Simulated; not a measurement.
# MoSi₂: phonon widths from electron–phonon coupling

MoSi₂ (space group I4/mmm, No. 139), with a = 3.217 Å and c = 7.873 Å. Computed with PBE: phonons by linear response on 6 × 6 × 6 wavevectors and couplings interpolated to a 24 × 24 × 24 mesh, at the computed lattice constants. The area of each dot shows the half width of that phonon.

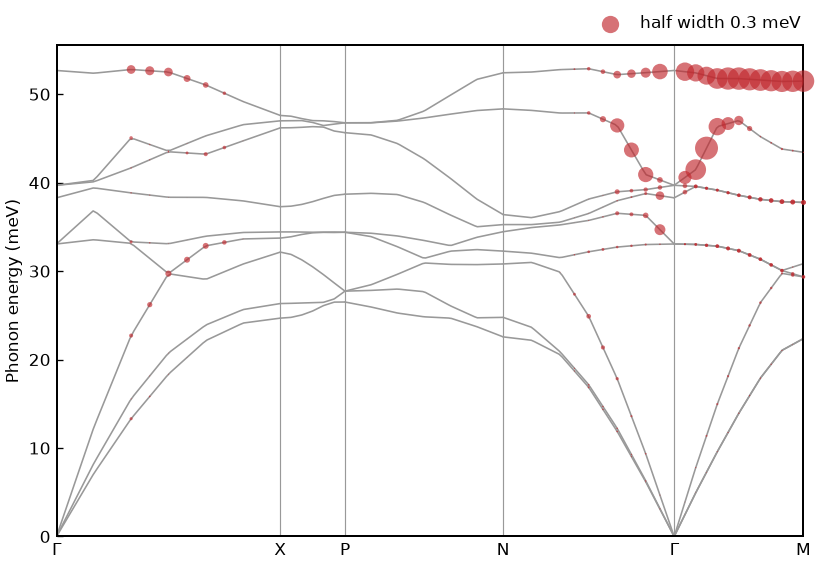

Phonons decay into electron–hole pairs, which gives them a width. The largest half width on these lines is 0.53 meV, for a phonon of 43.9 meV between Γ and M, about 25 % of the way from Γ. Dots stand at the 29 wavevectors for which widths are at hand; bare stretches of the lines say nothing on damping. Summed over the whole zone the coupling constant is λ = 0.09.

Run time: 8.1 min on 1 × NVIDIA GB200 (shared by up to 2 runs) with 16 threads of Arm Neoverse V2, shared host (DFPT phonons and electron-phonon coupling, PBE, Si2Mo, 3 atoms, k-mesh 18×18×18, cutoff 420 eV, q-mesh 6×6×6, dense mesh 24×24×24).
